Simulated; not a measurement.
**Charge state +1 of Sn_Mg in MgF2 (P4_2/mnm)**

How does the lattice of MgF2 (P4_2/mnm) respond to Sn_Mg at charge +1, and which states lie at the filling edge? The model is a cell of 72 host atoms with 1 Mg taken out and 1 Sn put in.

Method: plane-wave PAW DFT, PBEsol; relaxation and single points of a defect supercell at fixed charge in a uniform background.

### 1. The starting structure

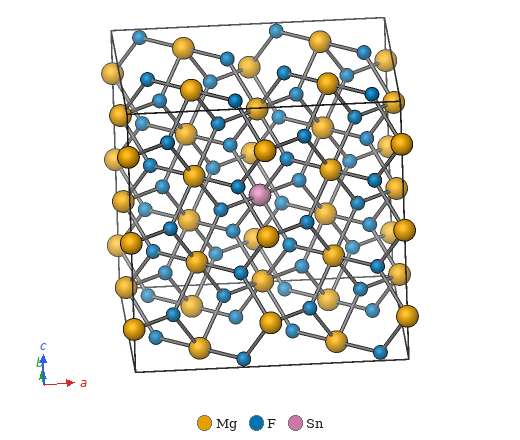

The starting structure, seen slightly off an axis (magnesium orange, fluorine blue, tin pink). Some periodic images of atoms are drawn too.

The cell holds 72 atoms: 23 Mg, 48 F and 1 Sn. Cell: a = 9.279 Å, b = 9.279 Å, c = 9.191 Å, α = 90.0°, β = 90.0°, γ = 90.0°. It derives from MgF2 (space group P4_2/mnm). Nearest the centre at fractional (0.500, 0.500, 0.667): Sn68 at 0.00 Å, F15 at 1.99 Å, F71 at 1.99 Å, F28 at 2.00 Å, F54 at 2.00 Å, F34 at 2.00 Å, F48 at 2.00 Å, Mg62 at 3.06 Å. The cell carries charge +1.

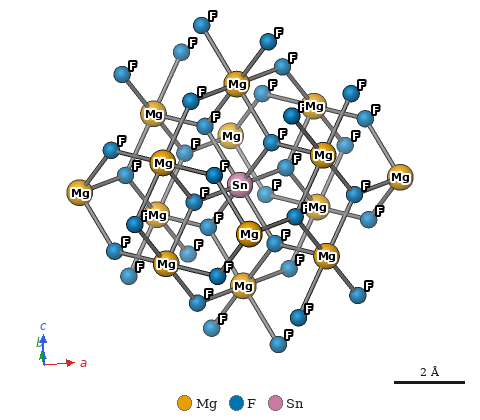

The atoms within 5 Å of the centre.

Coordinates:

```xyz
72
Lattice="9.2787 0.0000 0.0000 0.0000 9.2787 0.0000 0.0000 0.0000 9.1909" Properties=species:S:1:pos:R:3 pbc="T T T"
Mg    2.3197    2.3197    1.5318
Mg    0.0000    0.0000    0.0000
F     3.2315    3.2315    0.0000
F     3.7276    0.9118    1.5318
F     1.4079    1.4079    0.0000
F     0.9118    3.7276    1.5318
Mg    2.3197    2.3197    4.5955
Mg    0.0000    0.0000    3.0636
F     3.2315    3.2315    3.0636
F     3.7276    0.9118    4.5955
F     1.4079    1.4079    3.0636
F     0.9118    3.7276    4.5955
Mg    2.3197    2.3197    7.6591
Mg    0.0000    0.0000    6.1273
F     3.2315    3.2315    6.1273
F     3.7276    0.9118    7.6591
F     1.4079    1.4079    6.1273
F     0.9118    3.7276    7.6591
Mg    2.3197    6.9591    1.5318
Mg    0.0000    4.6394    0.0000
F     3.2315    7.8709    0.0000
F     3.7276    5.5512    1.5318
F     1.4079    6.0472    0.0000
F     0.9118    8.3669    1.5318
Mg    2.3197    6.9591    4.5955
Mg    0.0000    4.6394    3.0636
F     3.2315    7.8709    3.0636
F     3.7276    5.5512    4.5955
F     1.4079    6.0472    3.0636
F     0.9118    8.3669    4.5955
Mg    2.3197    6.9591    7.6591
Mg    0.0000    4.6394    6.1273
F     3.2315    7.8709    6.1273
F     3.7276    5.5512    7.6591
F     1.4079    6.0472    6.1273
F     0.9118    8.3669    7.6591
Mg    6.9591    2.3197    1.5318
Mg    4.6394    0.0000    0.0000
F     7.8709    3.2315    0.0000
F     8.3669    0.9118    1.5318
F     6.0472    1.4079    0.0000
F     5.5512    3.7276    1.5318
Mg    6.9591    2.3197    4.5955
Mg    4.6394    0.0000    3.0636
F     7.8709    3.2315    3.0636
F     8.3669    0.9118    4.5955
F     6.0472    1.4079    3.0636
F     5.5512    3.7276    4.5955
Mg    6.9591    2.3197    7.6591
Mg    4.6394    0.0000    6.1273
F     7.8709    3.2315    6.1273
F     8.3669    0.9118    7.6591
F     6.0472    1.4079    6.1273
F     5.5512    3.7276    7.6591
Mg    6.9591    6.9591    1.5318
Mg    4.6394    4.6394    0.0000
F     7.8709    7.8709    0.0000
F     8.3669    5.5512    1.5318
F     6.0472    6.0472    0.0000
F     5.5512    8.3669    1.5318
Mg    6.9591    6.9591    4.5955
Mg    4.6394    4.6394    3.0636
F     7.8709    7.8709    3.0636
F     8.3669    5.5512    4.5955
F     6.0472    6.0472    3.0636
F     5.5512    8.3669    4.5955
Mg    6.9591    6.9591    7.6591
Sn    4.6394    4.6394    6.1273
F     7.8709    7.8709    6.1273
F     8.3669    5.5512    7.6591
F     6.0472    6.0472    6.1273
F     5.5512    8.3669    7.6591
```

Screening for the image-charge correction: ε∞ = (2.03, 2.03, 2.06), ε0 = (5.73, 5.73, 4.84), from a response run on this crystal (DFPT, PBEsol) at that run's own cell.

The cell's shortest repeat is 9.2 Å.

Spin is on, and the cell's moment is fixed at 1 μB.

### 2. Geometry, PBEsol

Random displacements of about 0.05 Å break the site symmetry at the start, so that the relaxation can reach a distorted minimum if there is one. Forces are taken at one point at (¼, ¼, ¼). The cell holds 1 electron fewer than the neutral one, with a uniform background that keeps it neutral on the whole. The electron count is odd, so at least one spin is unpaired; this run locks the moment at 1 μB.

Input file qp1_M1.relax/input.yaml:

```yaml
crystal:
  lattice:
    - [4.63936861, 0.0, 0.0]
    - [0.0, 4.63936861, 0.0]
    - [0.0, 0.0, 3.06364118]
  atoms:
    - { symbol: Mg, position: [0.5, 0.5, 0.5] }
    - { symbol: Mg, position: [0.0, 0.0, 0.0] }
    - { symbol: F, position: [0.69653738, 0.69653738, 0.0] }
    - { symbol: F, position: [0.80346262, 0.19653738, 0.5] }
    - { symbol: F, position: [0.30346262, 0.30346262, 0.0] }
    - { symbol: F, position: [0.19653738, 0.80346262, 0.5] }
  supercell: [2, 2, 3]
  defects: [{ substitution: { at: 67, symbol: Sn } }]
total_charge: 1
basis:
  ecutwfc: 420
  xc_grid: 2
hamiltonian:
  xc: pbesol
  pseudopotentials: { kind: paw, paw: { folder: soft_1 }, xc_functional: pbe }
kpoints:
  mp_grid: { grid: [1, 1, 1], shift: [0.25, 0.25, 0.25] }
magnetization:
  spin_polarized: true
  initial_magnetization: 1
  spin_locking: { lock_magnetization: hard }
scf:
  occupations: { method: fixed }
  max_iter: 80
output:
  forces: true
  charged_corrections: { epsilon: [2.03, 2.03, 2.06], static_epsilon: [5.73, 5.73, 4.84] }
relax:
  f_tol: 0.02
  max_steps: 80
  random_displacement: { amplitude: 0.05, seed: 8219 }
checkpoint:
  write: "../qp1_M1.relax.run"
  compress: false
  write_wavefunctions: true
  write_every: 100000
```

Launch:

```bash
> dft run input.yaml --threads 8 --pin off --max-ram 15073MiB --backend cpu --events-out ev --progress --plain --runs-dir out
```

Numbers of over 12 decimals in the logs are rounded to 6 here.

The log of the run:

```text
[... repeated set-up lines and file paths are left out, and long positions are rounded to six places ...]
Engine: dft, x86_64-unknown-linux-gnu
Pseudopotentials: kind: paw
Pseudopotential: Mg, paw, valence charge 10, recommended cutoff 420 eV (normal), soft_1/Mg.paw
Pseudopotential: F, paw, valence charge 7, recommended cutoff 420 eV (normal), soft_1/F.paw
Pseudopotential: Sn, paw, valence charge 14, recommended cutoff 420 eV (normal), soft_1/Sn.paw
Functional definition: PBEsol
  exchange = pbesol_x
  correlation = pbesol_c
Crystal: 72 atoms, lattice volume = 791.292 Å³
Basis set: ecut = 420 eV, 15483 PW (Γ), exchange–correlation on 128×128×128 points (8 copies of the dense FFT grid, shifted against one another)
Bands: 362, of which v1, the nominal top of the filled ones, is band 290 counted from 1 (289 counted from 0)
Symmetry: 1 space group operations
k-points: 1
Non-local potential: Mg, projectors of the file, l = 0: 3, l = 1: 2, l = 2: 1
Non-local potential: F, projectors of the file, l = 0: 2, l = 1: 2, l = 2: 1
Non-local potential: Sn, projectors of the file, l = 0: 2, l = 1: 2, l = 2: 2, l = 3: 1
PAW form: soft (Blöchl's): semilocal exchange-correlation on the pseudo side does not see the compensation charge
PAW frozen core: Mg, regenerated for the run's functional, and the local potential with it (the file was generated under x = pbe(κ = 0.804, μ = 0.219515), c = pbe(β = 0.066725))
PAW frozen core: F, regenerated for the run's functional, and the local potential with it (the file was generated under x = pbe(κ = 0.804, μ = 0.219515), c = pbe(β = 0.066725))
PAW frozen core: Sn, regenerated for the run's functional, and the local potential with it (the file was generated under x = pbe(κ = 0.804, μ = 0.219515), c = pbe(β = 0.066725))
PAW one-centre angular grid: Mg, 110 points (default); XC on 64 Gauss nodes
PAW one-centre angular grid: F, 110 points (default); XC on 64 Gauss nodes
PAW one-centre angular grid: Sn, 590 points (default); XC on 64 Gauss nodes
Initial density: superposition of atomic densities (chi_scale 0.1, normalization cell, long waves kept (reshape's long-wave potential 0.15 eV rms))
Starting moments: Σ|m| = 1 μB on 72 of 72 sites
Initial wavefunctions: pseudopotential atomic-orbital guess
Functional: x = pbesol(κ = 0.804, μ = 0.123457), c = pbesol(β = 0.046)
SCF iter   1: F=—  HF=-88493.625626 eV  |F-HF|=—  |Δ(HF+E_count)|=         —  Δρ=5.91e-2 (↑5.69e-2 ↓5.91e-2)  dr2=7.27e1  dr2_m=1.61e-1  M=1.000 μB ∫|m|=1.043 μB  β_m=0.30  ethr=3.10e-3  ⟨swp⟩=5.0  Hψ=2152  notcnv=0  defer=138
preconditioner: auto → Resta (q_TF=auto, 2.590 Å⁻¹)  ε∞=3.0  [insulator: Δε(μ)=2.401 eV  Ē_g=18.383 eV  n_scr=250 (ndim 8)  ℏωp=25.9 eV  f_vac=0.004  ε∞_Penn≈3.0]
spin=Collinear: Resta preconditioning applied to the charge; magnetization (m = ρ↑ − ρ↓) channel mixes plain (no charge-response kernel on spin).
SCF iter   2: F=—  HF=-88476.692293 eV  |F-HF|=—  |Δ(HF+E_count)|=    1.69e1  Δρ=3.55e-2 (↑3.39e-2 ↓3.55e-2)  dr2=3.00e1  dr2_m=8.52e-2  M=1.000 μB ∫|m|=1.045 μB  β_m=0.51  ethr=3.10e-3  ⟨swp⟩=2.0  Hψ=1318  notcnv=0  defer=135
SCF iter   3: F=—  HF=-88467.949096 eV  |F-HF|=—  |Δ(HF+E_count)|=    8.74e0  Δρ=9.64e-3 (↑9.28e-3 ↓9.64e-3)  dr2=3.40e0  dr2_m=7.25e-3  M=1.000 μB ∫|m|=1.045 μB  β_m=0.62  ethr=3.10e-3  ⟨swp⟩=3.0  Hψ=1183  notcnv=0  defer=140
SCF iter   4: F=—  HF=-88467.145873 eV  |F-HF|=—  |Δ(HF+E_count)|=   8.03e-1  Δρ=2.41e-3 (↑2.41e-3 ↓2.40e-3)  dr2=2.01e-1  dr2_m=7.70e-5  M=1.000 μB ∫|m|=1.051 μB  β_m=0.71  ethr=5.88e-4  ⟨swp⟩=3.5  Hψ=1244  notcnv=0  defer=141
SCF iter   5: F=—  HF=-88467.147532 eV  |F-HF|=—  |Δ(HF+E_count)|=   1.66e-3  Δρ=8.12e-4 (↑8.12e-4 ↓8.06e-4)  dr2=1.50e-2  dr2_m=2.38e-5  M=1.000 μB ∫|m|=1.048 μB  β_m=0.85  ethr=3.48e-5  ⟨swp⟩=2.5  Hψ=1264  notcnv=0  defer=141
SCF iter   6: F=—  HF=-88467.159929 eV  |F-HF|=—  |Δ(HF+E_count)|=   1.24e-2  Δρ=6.17e-4 (↑6.06e-4 ↓6.17e-4)  dr2=6.47e-3  dr2_m=3.78e-6  M=1.000 μB ∫|m|=1.047 μB  β_m=0.72  ethr=2.59e-6  ⟨swp⟩=2.5  Hψ=990  notcnv=0  defer=141
SCF iter   7: F=—  HF=-88467.161045 eV  |F-HF|=—  |Δ(HF+E_count)|=   1.12e-3  Δρ=7.68e-5 (↑7.51e-5 ↓7.68e-5)  dr2=1.18e-4  dr2_m=3.63e-7  M=1.000 μB ∫|m|=1.047 μB  β_m=0.86  ethr=1.12e-6  ⟨swp⟩=2.0  Hψ=1058  notcnv=0  defer=141
SCF iter   8: F=—  HF=-88467.161287 eV  |F-HF|=—  |Δ(HF+E_count)|=   2.42e-4  Δρ=4.22e-5 (↑4.00e-5 ↓4.22e-5)  dr2=2.98e-5  dr2_m=6.14e-8  M=1.000 μB ∫|m|=1.047 μB  β_m=0.73  ethr=2.03e-8  ⟨swp⟩=2.5  Hψ=1124  notcnv=0  defer=141
SCF iter   9: F=-88467.161286 eV  HF=-88467.161285 eV  |F-HF|=7.85e-7  |Δ(HF+E_count)|=   1.72e-6  Δρ=1.04e-5 (↑1.03e-5 ↓1.04e-5)  dr2=2.17e-6  dr2_m=3.97e-9  M=1.000 μB ∫|m|=1.047 μB  ethr=1.73e-9  ⟨swp⟩=4.0  Hψ=2005  notcnv=0
SCF 1 converged in 9 iterations: F = -88467.161286 eV  dr2 = 2.17e-6
  greatest PAW one-centre occupation: 1.000 electrons in one spin orbital (limit 2), on the Mg atom at site 43 (counted from 0), in its partial waves of l = 0
relax step   1: F+E_penalty+E_count = -88467.16128613 eV  Δ(F+E_penalty+E_count) = +0.000e0 eV  max|allowed force component| = 2.043e0 eV/Å  Δτ_max = 0.0000 Å  (9 SCF iters, dr2 threshold 1.00e-5 eV, accepted)
[... the SCF cycles and remarks between the steps are left out from here to the last step ...]
relax step   2: F+E_penalty+E_count = -88468.41335422 eV  Δ(F+E_penalty+E_count) = -1.252e0 eV  max|allowed force component| = 9.555e-1 eV/Å  Δτ_max = 0.0844 Å  (6 SCF iters, dr2 threshold 1.00e-4 eV, accepted)
relax step   3: F+E_penalty+E_count = -88468.93095108 eV  Δ(F+E_penalty+E_count) = -5.176e-1 eV  max|allowed force component| = 1.416e-1 eV/Å  Δτ_max = 0.0784 Å  (6 SCF iters, dr2 threshold 5.71e-5 eV, accepted)
relax step   4: F+E_penalty+E_count = -88468.94578308 eV  Δ(F+E_penalty+E_count) = -1.483e-2 eV  max|allowed force component| = 2.421e-2 eV/Å  Δτ_max = 0.0209 Å  (6 SCF iters, dr2 threshold 1.25e-6 eV, accepted)
SCF iter   1: F=—  HF=-88468.944417 eV  |F-HF|=—  |Δ(HF+E_count)|=         —  Δρ=2.08e-4 (↑1.87e-4 ↓2.08e-4)  dr2=5.30e-4  dr2_m=9.45e-6  M=1.000 μB ∫|m|=1.055 μB  β_m=0.30  ethr=6.24e-7  ⟨swp⟩=4.0  Hψ=1499  notcnv=0  defer=141
SCF iter   2: F=—  HF=-88468.944365 eV  |F-HF|=—  |Δ(HF+E_count)|=   5.13e-5  Δρ=1.47e-4 (↑1.32e-4 ↓1.47e-4)  dr2=2.68e-4  dr2_m=4.77e-6  M=1.000 μB ∫|m|=1.055 μB  β_m=0.65  ethr=9.15e-8  ⟨swp⟩=1.0  Hψ=774  notcnv=0  defer=130
SCF iter   3: F=—  HF=-88468.944347 eV  |F-HF|=—  |Δ(HF+E_count)|=   1.81e-5  Δρ=1.15e-5 (↑1.10e-5 ↓1.15e-5)  dr2=2.29e-6  dr2_m=1.53e-8  M=1.000 μB ∫|m|=1.055 μB  β_m=0.72  ethr=4.62e-8  ⟨swp⟩=2.0  Hψ=1047  notcnv=0  defer=130
SCF iter   4: F=—  HF=-88468.946172 eV  |F-HF|=—  |Δ(HF+E_count)|=   1.83e-3  Δρ=6.16e-6 (↑6.16e-6 ↓6.08e-6)  dr2=6.12e-7  dr2_m=2.00e-9  M=1.000 μB ∫|m|=1.055 μB  β_m=0.68  ethr=3.95e-10  ⟨swp⟩=2.0  Hψ=1123  notcnv=0  defer=130
SCF iter   5: F=-88468.946172 eV  HF=-88468.946172 eV  |F-HF|=7.17e-9  |Δ(HF+E_count)|=   2.70e-8  Δρ=1.45e-6 (↑1.42e-6 ↓1.45e-6)  dr2=4.65e-8  dr2_m=5.40e-10  M=1.000 μB ∫|m|=1.055 μB  ethr=1.73e-11  ⟨swp⟩=3.0  Hψ=2306  notcnv=0
SCF 5 converged in 5 iterations: F = -88468.946172 eV  dr2 = 4.65e-8
relax step   5: F+E_penalty+E_count = -88468.94617243 eV  Δ(F+E_penalty+E_count) = -3.893e-4 eV  max|allowed force component| = 1.972e-3 eV/Å  Δτ_max = 0.0036 Å  (5 SCF iters, accepted)
NSCF: frozen V_eff on 1 k-points
the band table was solved once a step of the walk had ended and its energy, with any forces and stress, was formed, with the checks that follow a solve (3009 applications of the Hamiltonian). They found nothing against the state; [...]
SCF converged after 5 iterations
Magnetization: 1.0000 μB (290.0000 up, 289.0000 down)
Absolute magnetization: 1.0388 μB (∫|ρ↑−ρ↓|, with the PAW one-centre terms)
Spin contamination: 0.0005 ħ² per cell (⟨S²⟩ above its minimum at these occupations)
Per-site moments (μB) at R_I (Å): [(3.349158228839756e-5, 0.819277), (6.154990629282342e-6, 0.813890), (0.000697298, 0.821928), [... 69 left out ...]
Free energy (F): -88468.946172 eV
Harris-Foulkes:  -88468.946172 eV  (|F-HF|=7.17e-9)
Internal energy: -88468.946172 eV  (E = F + TS)
E sigma→0 (E₀):  -88468.946172 eV
Fermi energy:    5.682951 (↑ 5.682951, ↓ 2.429723) eV
--- Per-component energies (eV) ---
  E_band       = -9563.416625
  E_kinetic    = 11339.264901
  E_local      = -65482.187144  (includes V_loc(G=0)·N_el)
  E_nonlocal   = 8838.722423
  E_hartree    = 23066.376908
  E_xc         = -4398.416216
  E_vxc        = -5600.440793  (∫ρ·V_xc dr)
  E_paw        = -20480.108840  (= ΣΔE_a)
  E_vpaw       = -4791.559656  (= ΣTr[D̂ρ^β])
  E_aug_tail   = 0.030039  (compensation charges beyond the density's cutoff)
  E_ewald      = -41356.304163
  E_core_change = 3.675921  (= ΣΔE_core)
  E_smearing   = -0.000000  (= −TS)
  E_closure    = -0.000000  (closes the sum)
  E_deformation_potential = 13.084399  (in the stress; not in F)
  Σ components = -88468.946172   (vs F -88468.946172, Δ=0.00e0)
--- Forces (eV/Å), atoms counted from 1 ---
  atom   1  Mg     0.00064222     0.00186865    -0.00020926
  atom   2  Mg     0.00049155     0.00049355    -0.00050003
  [... 12 atoms left out ...]
  atom  15  F      0.00102164     0.00117790    -0.00054171
  [... 12 atoms left out ...]
  atom  28  F      0.00093970    -0.00121929     0.00133909
  [... 5 atoms left out ...]
  atom  34  F      0.00099840    -0.00093932    -0.00113008
  atom  35  F      0.00025600    -0.00010948    -0.00016834
  [... 12 atoms left out ...]
  atom  48  F     -0.00071274     0.00066964    -0.00010222
  [... 5 atoms left out ...]
  atom  54  F     -0.00048803     0.00091631    -0.00036608
  [... 1 atom left out ...]
  atom  56  Mg    -0.00063533    -0.00012346    -0.00197226
  [... 5 atoms left out ...]
  atom  62  Mg    -0.00076517     0.00001771     0.00136674
  [... 5 atoms left out ...]
  atom  68  Sn    -0.00035632     0.00011037    -0.00004419
  [... 2 atoms left out ...]
  atom  71  F     -0.00100806    -0.00031462    -0.00019157
  [... 1 atom left out ...]
  max |Σ_I F_I| component: 1.38e-4 eV/Å
--- Charged-cell corrections in eV (Makov–Payne, q = +1.000 e, ε = [5.730, 5.730, 4.840]) ---
  F (periodic)     = -88468.946172  (uncorrected; the corrections below are reported, never added to it)
  E_corr1          = +0.406973  (monopole, q²α_M/2ε̄L, of the cell on which ε is isotropic)
  F Makov-Payne    = -88468.539200  (F + E_corr1; no measured alignment; for a localised charge, not one spread in a band: unchecked)
  no potential alignment in this run, which stands beside a crystal: run the host's input off dft write-host-input, and read the two finished runs by dft place-levels (neither reads a slab, a wire or a sheet, whose cell leaves a vacuum)
--- Band table (eV) ---
  k-point 0 ↑: bands = ["-68.1180", "-68.1156", "-67.9520", "-67.9517", [... 354 left out ...] "18.0501", "18.0973", "18.1115", "18.1707"]
  k-point 0 ↓: bands = ["-68.1178", "-68.1154", "-67.9515", "-67.9513", [... 354 left out ...] "18.0596", "18.1086", "18.1178", "18.1829"]
--- Relaxed structure (5 steps of the walk, 5 accepted, 0 SCFs on fresh bases) ---
  F+E_penalty+E_count = -88468.94617243 eV   max|allowed force component| = 1.972e-3 eV/Å
  atoms:
    - { symbol: Mg, position: [0.251603, 0.251408, 0.166385] }
    - { symbol: Mg, position: [0.000630, 0.000480, 0.002156] }
    [... 12 atoms left out ...]
    - { symbol: F, position: [0.340130, 0.339813, 0.666390] }
    [... 12 atoms left out ...]
    - { symbol: F, position: [0.398307, 0.602838, 0.485328] }
    [... 5 atoms left out ...]
    - { symbol: F, position: [0.398291, 0.602822, 0.847462] }
    - { symbol: F, position: [0.157355, 0.649628, 0.666396] }
    [... 12 atoms left out ...]
    - { symbol: F, position: [0.602882, 0.398262, 0.485667] }
    [... 5 atoms left out ...]
    - { symbol: F, position: [0.602860, 0.398243, 0.847130] }
    [... 1 atom left out ...]
    - { symbol: Mg, position: [0.500672, 0.500454, 0.009280] }
    [... 5 atoms left out ...]
    - { symbol: Mg, position: [0.500681, 0.500459, 0.323521] }
    [... 5 atoms left out ...]
    - { symbol: Sn, position: [0.500446, 0.500665, 0.666398] }
    [... 2 atoms left out ...]
    - { symbol: F, position: [0.661298, 0.660976, 0.666387] }
    [... 1 atom left out ...]
```

Elapsed: 37 s, on 8 threads of Intel Xeon at 2.60GHz (Ice Lake), shared host; peak memory 3.4 GiB.

Relaxation path:

| step | energy less that of the first step (eV) | largest force component (eV/Å) |
| --- | --- | --- |
| 1 | 0.0000 | 2.0430 |
| 2 | -1.2521 | 0.9555 |
| 3 | -1.7697 | 0.1416 |
| 4 | -1.7845 | 0.0242 |
| 5 | -1.7849 | 0.0020 |

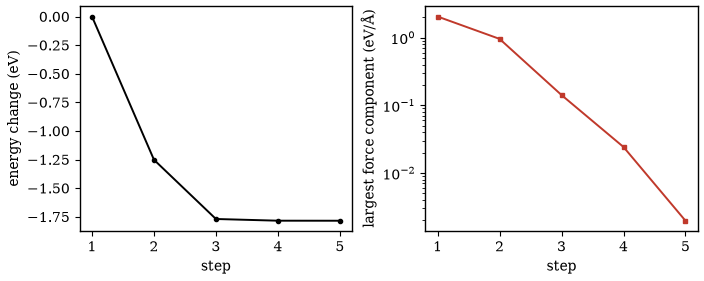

Energy and largest force along the relaxation.

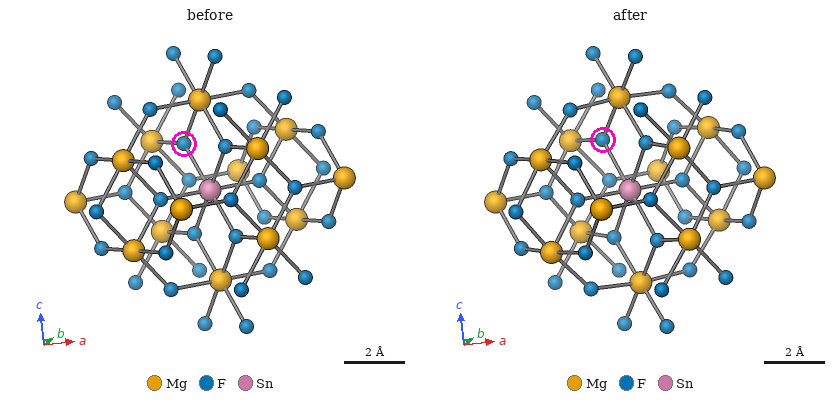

Before and after: the atoms that start within 5 Å of the centre. F34, which moves most, is ringed if it is among them.

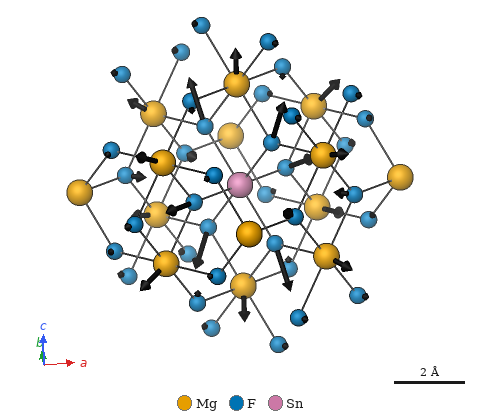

Displacements in the relaxation from the typed sites near the centre, exaggerated, the mean shift taken out; the longest in the cell stands for 0.14 Å.

The atoms that moved most (Å, from the sites as typed, ahead of the random displacement, the mean shift of all atoms taken out):

| atom | dx | dy | dz | length |
| --- | --- | --- | --- | --- |
| F34 | -0.038 | 0.038 | 0.132 | 0.143 |
| F28 | -0.038 | 0.038 | -0.132 | 0.143 |
| F54 | 0.037 | -0.037 | 0.129 | 0.139 |
| F48 | 0.037 | -0.037 | -0.129 | 0.139 |
| F15 | -0.081 | -0.083 | 0.000 | 0.116 |
| F71 | 0.083 | 0.081 | 0.000 | 0.116 |
| Mg61 | 0.069 | 0.069 | -0.043 | 0.107 |
| Mg7 | -0.069 | -0.069 | -0.043 | 0.107 |

The largest force component ends at 0.0020 eV/Å, within the tolerance of 0.02 eV/Å. The energy fell by 1.78 eV, counted from the randomly displaced start.

Neighbours of Sn68 at the end:

| atom | distance (Å) |
| --- | --- |
| F71 | 2.107 |
| F15 | 2.107 |
| F54 | 2.137 |
| F48 | 2.137 |
| F34 | 2.137 |
| F28 | 2.137 |
| Mg62 | 3.151 |
| Mg56 | 3.151 |

[end of part 1 of 2]

[Logs are printed without paths, hosts, clocks, repeated set-up lines and the standing remarks that a program may print on its own settings, such as how far it seeks lower states.]

[Hosts, paths, dates, database ids (printed as entryN), source tags and the programs' standing remarks are cut or masked in the printed files.]

[A defect's name tells the site on which it was built; relaxed atoms can leave that site.]

[For some hosts the program warned that the k-mesh of the response run may be too coarse for force constants and the static dielectric constant; such warnings are not shown here.]
